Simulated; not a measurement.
# The band structure of ZnInGaO₄

ZnInGaO₄ (space group R3m, No. 160), a = 3.361 Å and c = 26.140 Å. The bands below were calculated with the LDA functional (a plane-wave cutoff of 420 eV and 8 × 8 × 8 k-points). Dots are the computed points. Zero is the top of the valence band.

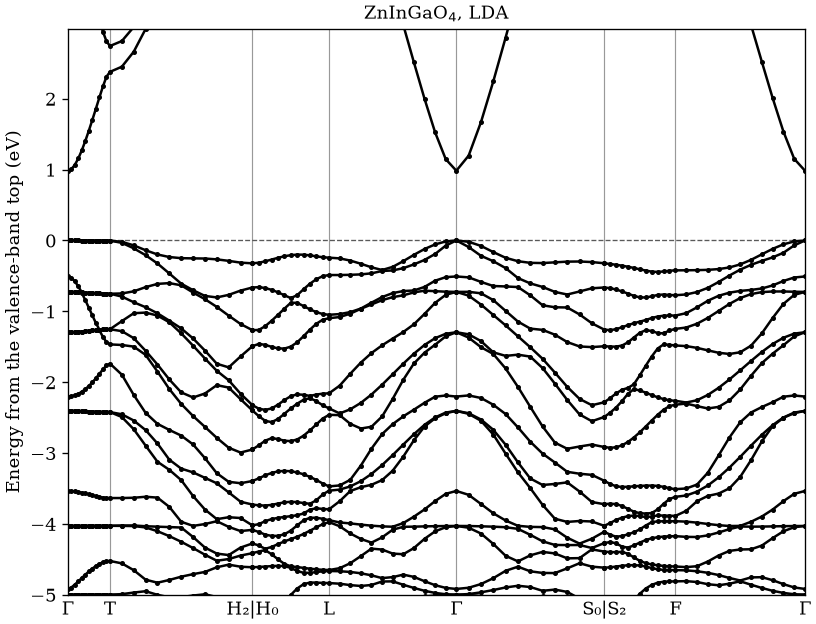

## Exercises

1. Where on the path is the highest filled state?
2. Where does the lowest empty state lie?
3. Is the gap on this path direct, and how large is it?

## Answers

1. At Γ.
2. At Γ.
3. Direct, 0.98 eV.

Gaps from LDA tend to fall short of measured ones, often by a third or more. The run leaves out spin–orbit coupling, which for In splits and shifts bands noticeably. The run says nothing on whether this crystal structure is the stable one.

Measured cost: 82 s on 2 threads of Arm Neoverse V2, shared host (SCF, bands and DOS, LDA, ZnInGaO4, 7 atoms, k-mesh 8×8×8, cutoff 420 eV, dense mesh 14×14×14).
